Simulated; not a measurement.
# TiO2 (I4/m): bands and screening cutoff converge together, part 2 of 2

Can the band sum of G0W0 be converged at a fixed screening cutoff? A test on TiO2 (I4/m).

G0W0 on LDA, plane waves, PAW; PAW set soft_1. Known limits of the many-body steps: not at the basis limit.

So far. Step 7 (596 empty bands, screening to 150 eV): The G0W0 gap on the mesh is 3.237 eV.

## (8) 1058 empty bands, screening to 220 eV

The input, input.yaml:

```yaml
crystal:
  lattice:
    - [-4.3507577183, 4.3507577183, 1.8875555959]
    - [4.3507577183, -4.3507577183, 1.8875555959]
    - [4.3507577183, 4.3507577183, -1.8875555959]
  atoms:
    - { symbol: Ti, position: [0.2922817, 0.00285525, 0.29513695] }
    - { symbol: Ti, position: [0.00285525, 0.7077183, 0.71057354] }
    - { symbol: Ti, position: [0.99714475, 0.2922817, 0.28942646] }
    - { symbol: Ti, position: [0.7077183, 0.99714475, 0.70486305] }
    - { symbol: O, position: [0.49886382, 0.15078472, 0.64964854] }
    - { symbol: O, position: [0.16166201, 0.8403974, 0.00205942] }
    - { symbol: O, position: [0.15078471, 0.50113618, 0.65192089] }
    - { symbol: O, position: [0.15960259, 0.16166201, 0.32126461] }
    - { symbol: O, position: [0.8403974, 0.83833799, 0.67873539] }
    - { symbol: O, position: [0.84921528, 0.49886382, 0.34807911] }
    - { symbol: O, position: [0.83833799, 0.15960259, 0.99794058] }
    - { symbol: O, position: [0.50113618, 0.84921529, 0.35035146] }
kpoints:
  mp_grid: { grid: [4, 4, 4] }
hamiltonian:
  xc: lda
  pseudopotentials: { kind: paw, paw: { folder: soft_1 }, xc_functional: pbe }
scf:
  occupations: { method: fixed }
gw:
  n_empty_bands: 1058
  ecut_chi: 220
  qp_bands: [v4, c4]
  qp_kpoints: band_edges
  screening: { model: contour_deformation }
```

Run with:

```console
$ dft run input.yaml --threads 2 --pin off --max-ram 92160MiB --backend cuda --events-out ev --progress --plain --runs-dir out --devices 1 --max-vram 13GiB
```

Numbers of over 12 decimals in the logs are rounded to 6 here.

The log of the run:

```text
GPUs: using 1 of 1 available (devices: 1).
[...]
GPU FFT provider: cuFFT
GPU libraries: cuBLAS 13.8.2, cuFFT 12.4.0, cuSOLVER 12.3.4
Crystal: 12 atoms, lattice volume = 142.919 Å³
Basis set: ecut = 420 eV, 2795 PW (Γ)
Bands: 60, of which v1, the nominal top of the filled ones, is band 48 counted from 1 (47 counted from 0)
Symmetry: 8 space group operations
[...]
k-points: 14 of 64
[...]
0    52      9.4066   -14.1387    -7.3401   -22.8960  0.7090    10.8749    10.8238  root
[...]
13    49      9.1695   -13.2723    -7.3945   -22.0760  0.7131    10.6289    10.5787  root
    13    50      9.1695   -13.2723    -7.3945   -22.0760  0.7131    10.6289    10.5787  root
    13    51      9.2207   -13.7300    -6.6102   -21.6540  0.7213    10.5735    10.5345  root
    13    52      9.4164   -13.6432    -7.8466   -22.9470  0.7032    10.9333    10.8736  root
[key lines of the parts left out:]
SCF converged after 11 iterations
Free energy (F): -14260.244539 eV
Fermi energy:    6.372895 eV
```

The job ended after 2.1 min (1 × NVIDIA H100 80GB HBM3 (shared by 6 runs) with 2 threads of AMD EPYC 7R13 (Zen 3), shared host; peak memory 4.3 GiB).

The G0W0 gap on the mesh is 3.286 eV.

## (9) 324 empty bands, screening to 300 eV

Edit input.yaml of step 8 so:

```diff
@@ -26,4 +26,4 @@
 gw:
-  n_empty_bands: 1058
-  ecut_chi: 220
+  n_empty_bands: 324
+  ecut_chi: 300
   qp_bands: [v4, c4]
```

The log of the run:

```text
GPUs: using 1 of 1 available (devices: 1).
[...]
GPU FFT provider: cuFFT
GPU libraries: cuBLAS 13.8.2, cuFFT 12.4.0, cuSOLVER 12.3.4
Crystal: 12 atoms, lattice volume = 142.919 Å³
Basis set: ecut = 420 eV, 2795 PW (Γ)
Bands: 60, of which v1, the nominal top of the filled ones, is band 48 counted from 1 (47 counted from 0)
Symmetry: 8 space group operations
[...]
k-points: 14 of 64
[...]
0    52      9.4066   -14.1387    -7.0342   -22.8960  0.7078    11.2122    11.1297  root
[...]
13    49      9.1695   -13.2723    -7.0949   -22.0760  0.7120    10.9580    10.8783  root
    13    50      9.1695   -13.2723    -7.0949   -22.0760  0.7120    10.9580    10.8783  root
    13    51      9.2207   -13.7300    -6.3116   -21.6540  0.7203    10.8961    10.8330  root
    13    52      9.4164   -13.6432    -7.5439   -22.9470  0.7021    11.2709    11.1764  root
[key lines of the parts left out:]
SCF converged after 11 iterations
Free energy (F): -14260.244539 eV
Fermi energy:    6.372895 eV
```

Wall time 68 s (1 × NVIDIA H100 80GB HBM3 (shared by 6 runs) with 2 threads); peak memory 6.8 GiB; 1.8 min of CPU time.

The G0W0 gap on the mesh is 3.257 eV.

## (10) The grid

Start LDA, 4×4×4 mesh. Times are wall times on 1 × NVIDIA H100 80GB HBM3 (shared by 6 runs) with 2 threads of AMD EPYC 7R13 (Zen 3), shared host, good to a factor of about two.

| cutoff (eV) | plane waves at q = 0 | bands summed | gap (eV) | Σc valence (eV) | Σc conduction (eV) | time |
| --- | --- | --- | --- | --- | --- | --- |
| 50 | 111 | 162 | 3.432 | 4.72 | -5.81 | 16 s |
| 50 | 111 | 644 | 3.335 | 4.51 | -6.13 | 85 s |
| 100 | 331 | 372 | 3.220 | 4.51 | -6.24 | 33 s |
| 100 | 331 | 1734 | 3.184 | 4.34 | -6.44 | 4.5 min |
| 150 | 611 | 162 | 3.310 | 4.84 | -5.81 | 28 s |
| 150 | 611 | 644 | 3.237 | 4.32 | -6.42 | 51 s |
| 220 | 1045 | 1106 | 3.286 | 4.16 | -6.52 | 2.1 min |
| 300 | 1693 | 372 | 3.257 | 4.49 | -6.22 | 68 s |

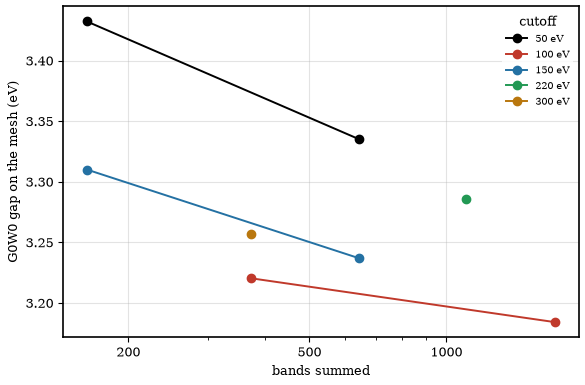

The gap against bands, one line for each screening cutoff.

## (11) Summary of results

```
162 bands, 50 eV                   : 3.432 eV
644 bands, 50 eV                   : 3.335 eV
372 bands, 100 eV                  : 3.220 eV
1734 bands, 100 eV                 : 3.184 eV
162 bands, 150 eV                  : 3.310 eV
644 bands, 150 eV                  : 3.237 eV
1106 bands, 220 eV                 : 3.286 eV
372 bands, 300 eV                  : 3.257 eV
estimated limit along the diagonal : 3.35 eV
mesh and start                     : 4×4×4, LDA
```

In words: At 50 eV, going from 162 to 644 bands moves the gap by −0.10 eV. At 100 eV, going from 372 to 1734 bands moves the gap by −0.04 eV. At 150 eV, going from 162 to 644 bands moves the gap by −0.07 eV. At 162 bands, raising the cutoff from 50 to 150 eV moves it by −0.12 eV. At 644 bands, raising the cutoff from 50 to 150 eV moves it by −0.10 eV. At 372 bands, raising the cutoff from 100 to 300 eV moves it by +0.04 eV. Along the diagonal, where both rise together, the two highest rungs point to 3.35 eV. Gaps are over the mesh's points; an edge off the mesh would be missed. A low cutoff hides what high bands add, so a band series at one cutoff can look settled before the gap is.

[Paths, hosts, dates, memory and timing lines, banners, echoed tables and standing remarks are left out of the program output.]

[Logs are printed without paths, hosts, clocks, repeated set-up lines and the standing remarks that a program may print on its own settings, such as how far it seeks lower states.]

[Runs of the session that timed out or met a known fault of the program may be left out.]

[Cells called generated may have been cut or substituted from an entry of the Crystallography Open Database or the Materials Project.]

[Hosts, paths, dates, database ids (printed as entryN), source tags and the programs' standing remarks are cut or masked in the printed files.]
